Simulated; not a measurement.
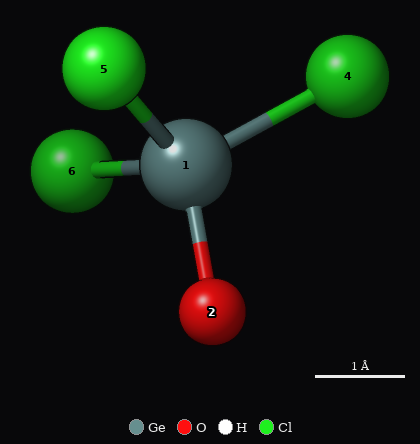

Figure 1. The structure (ball-and-stick view, seen at an oblique angle; atoms are numbered from 1 in the order of the input). Sticks mark near contacts. Bond lengths as drawn: Cl–Ge 2.12 to 2.13 Å, Cl–H 0.05 Å and Ge–O 1.75 Å.

# GeHCl3O: single-point calculation

The run: single-point calculation of GeHCl3O (Ge(OH)Cl3). Method and program: UKS BLYP-d4/cc-pVDZ.

Some settings of this run were made unusual or wrong on purpose. The geometry comes from this level: PBE0-D4/def2-SVP. Figures and captions count atoms from 1; the log counts them from 0 in places.

The input
```yaml
crystal:
  periodic: [false, false, false]
  atoms:
    - {symbol: Ge, position_ang: [-0.066133, -0.121195, -0.292159]}
    - {symbol: O, position_ang: [-0.077815, -0.130168, 1.454989]}
    - {symbol: H, position_ang: [1.928990, -0.108956, -0.996736]}
    - {symbol: Cl, position_ang: [1.928990, -0.108956, -1.046736]}
    - {symbol: Cl, position_ang: [-1.066920, 1.600671, -1.056391]}
    - {symbol: Cl, position_ang: [-1.069070, -1.884270, -0.900984]}
basis:
  gaussian: {orbitals: cc-pVDZ}
magnetization: {spin_polarized: true, initial_magnetization: 0}
hamiltonian: {xc: {name: BLYP}, dispersion: d4}
scf: {omitted_lower_state_checks: [starts]}
output: {forces: true}
```

Command:
```bash
dft run in.yaml --threads 4 --pin off --events-out ev --progress --plain --max-ram 3916MiB
```

The program's output
```
Functional definition: BLYP
  name "BLYP"
  cite "Becke, Phys. Rev. A 38, 3098 (1988) doi:10.1103/PhysRevA.38.3098"
  cite "Lee, Yang & Parr, Phys. Rev. B 37, 785 (1988) doi:10.1103/PhysRevB.37.785"
  parameter beta = 0.0042
  parameter a = 0.04918
  parameter b = 0.132
  parameter c = 0.2533
  parameter d = 0.349
  exchange = b88_x(beta = beta)
  correlation = lyp_c(a = a, b = b, c = c, d = d)
these checks for a lower state are left out or cut short: starts
1360 factors; their error is unknown
mean field evaluation 1: about -92580.4030 eV, gradient 5.7e1 eV
mean field evaluation 2: about -92356.5159 eV, gradient 1.5e2 eV
mean field evaluation 4: about -92592.1977 eV, gradient 1.9e1 eV
mean field evaluation 8: about -92594.0035 eV, gradient 2.0e-1 eV
mean field evaluation 16: about -92591.7364 eV, gradient 9.7e-4 eV
mean field -92591.73644528 eV, -3402.6835534308 hartree, gradient 5.4e-5 eV, S^2 0.000000; 0 other end points of the search recorded, 0 dependent functions left out
the calculation of the forces begins
reference -92591.73676500 eV, -3402.6835651805 hartree; 46, 46 occupied and 54, 54 virtual orbitals, 1360 factors
Total energy: -92592.22574123 eV, -3402.7015347253 hartree
Atom 0 at    -0.066133    -0.121195    -0.292159 Å, force    -5.154808     0.263991     6.457511 eV/Å
Atom 1 at    -0.077815    -0.130168     1.454989 Å, force     1.110009     0.400097    -2.072238 eV/Å
Atom 2 at     1.928990    -0.108956    -0.996736 Å, force   -24.990550   -41.154429 90204.750347 eV/Å
Atom 3 at     1.928990    -0.108956    -1.046736 Å, force    29.642821    41.034924 -90207.029817 eV/Å
Atom 4 at    -1.066920     1.600671    -1.056391 Å, force    -0.233356     0.783127    -1.366465 eV/Å
Atom 5 at    -1.069070    -1.884270    -0.900984 Å, force    -0.374116    -1.327710    -0.739338 eV/Å
Dipole moment:     0.924703     0.008617    -0.886491 e Å
Checks for a lower state left out: starts
```

Outcome

| quantity | value |
| --- | --- |
| outcome | converged |
| total energy | −92592.2257 eV |
| mean-field energy | −92591.7368 eV |
| dispersion energy | −0.4890 eV |
| SCF solution under orbital rotations | stable |
| largest force (length of the vector) | 90207.044 eV/Å |
| dipole moment | 6.15 D |
| hardware | 4 threads of Intel Xeon @ 2.50GHz, 180 GiB of memory available, shared host |
| wall time | 5 s (CPU time 13 s) |
| peak memory | 0.41 GiB |

Diagnosis

The input was spoiled on purpose: two atoms are placed far too close. The run converged all the same; its numbers are those of the faulty input and shouldn't be used.
